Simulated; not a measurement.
# Counting the atoms in a cell of TlCl

TlCl in the orthorhombic space group Cmcm, a = 4.422 Å, b = 12.933 Å and c = 4.708 Å. This is the relaxed structure, by PBE.

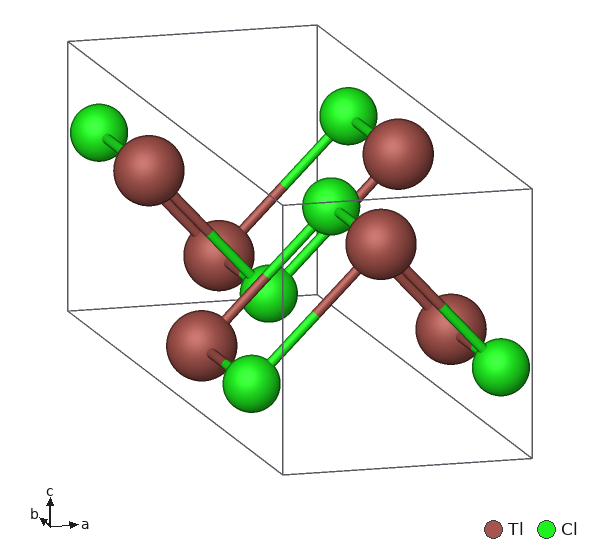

An atom on a face belongs half to this cell, one on an edge a quarter and one at a corner an eighth, since the neighbouring cells share it. That gives:

| element | place | drawn | share of each | atoms |
| --- | --- | --- | --- | --- |
| Tl | on a face | 4 | 1/2 | 2 |
| Tl | inside | 2 | 1 | 2 |
| Cl | on a face | 4 | 1/2 | 2 |
| Cl | inside | 2 | 1 | 2 |

So the cell holds 4 Tl and 4 Cl, which is four formula units of TlCl.

Its volume is 269.22 Å³ and the atoms in it weigh 959.32 u, so the density is 959.32 × 1.6605 / 269.22 = 5.92 g/cm³.

TlCl normally takes another structure (Pm3̄m).

Cost of the run (cell relaxation, PBE, TlCl, 4 atoms, k-mesh 7×7×6, cutoff 420 eV): 33 s of wall time on 1 thread of Intel Xeon 6975P-C (Granite Rapids), shared host.
